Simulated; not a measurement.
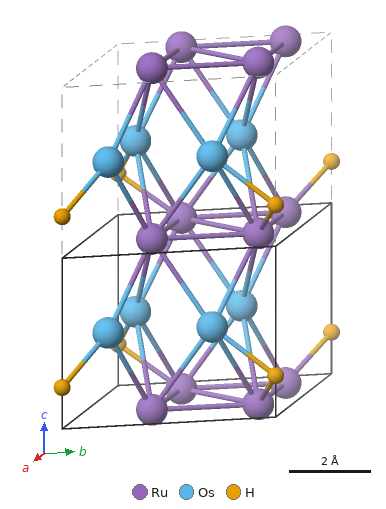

Drawn in the ball-and-stick manner and seen slightly off an axis. The conventional unit cell (solid box) is repeated to 1×1×2 cells.

Describe the arrangement of the atoms.

The stoichiometry is HOs4Ru4. The structure has P3m1 (No. 156) symmetry and a primitive hexagonal lattice. The cell holds 9 atoms (1 H, 4 Os, 4 Ru), Z = 1.

The model was built from a structure listed in the Materials Project. The geometry comes from a coarse first relaxation with DFT r2SCAN, scalar-relativistic, plane waves, PAW.

Cost: the r2SCAN cell relaxation behind this (9 atoms in its input) took 2.8 min on 2 threads of Arm Neoverse V1, with a peak memory of 0.68 GiB. The host was shared, and the program was a development build.
